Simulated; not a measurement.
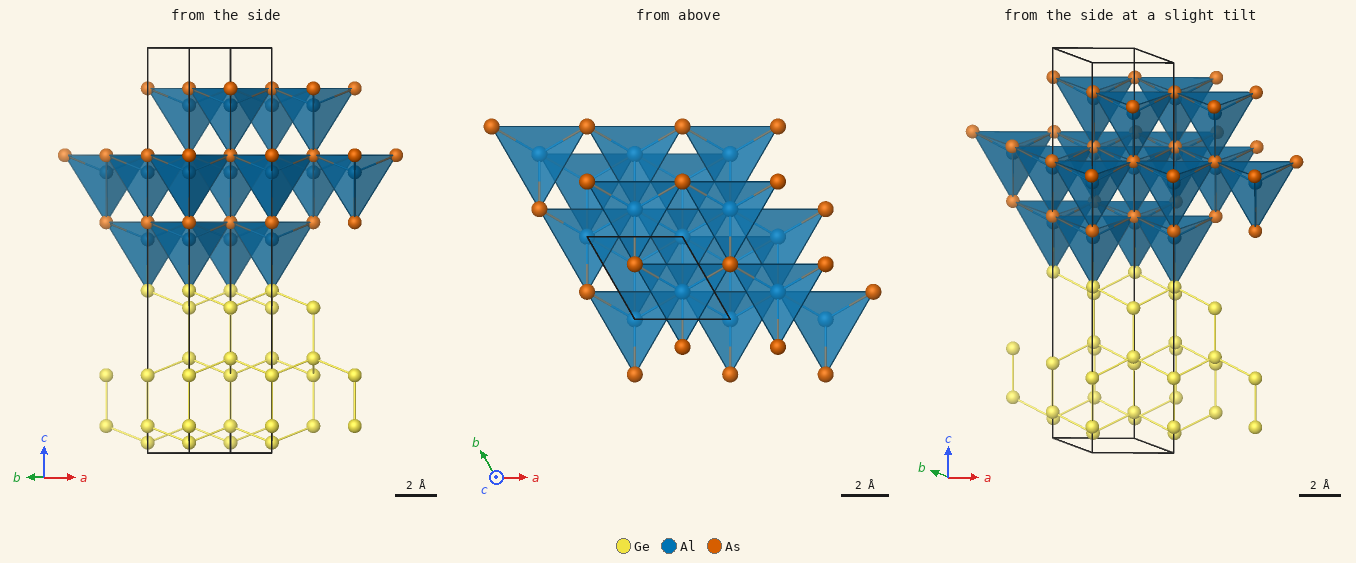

A polyhedral picture of a periodic stack of two materials, seen from the side, from above and from the side at a slight tilt; the box is the simulation cell in a reduced setting, and 2×2 cells are drawn in the plane (a layer on the cell's face shows at both ends).

### Describe the two parts of the stack.

Ge (1 1 1) (Fd-3m, 6 atoms) and AlAs (1 1 1) (F-43m, 6 atoms).

### Give the in-plane cell and the period of the stack.

The in-plane vectors are 4.07 and 4.07 Å long, those of Ge, to which AlAs is strained; the stack repeats after 19.9 Å.

The atoms and the stacking vector were relaxed with DFT PBE, scalar-relativistic, plane waves, PAW, the in-plane cell held. The two parents, named as they started, are listed structures, not always the stable forms, and thin layers can change their stacking on relaxation.

Run time: the PBE cell relaxation behind this (12 atoms in its input) took 6.9 min of wall time on one thread of virtual AMD Turin (Zen 5), with a peak memory of 1.1 GiB. The host was shared with other jobs. The program was a development build.
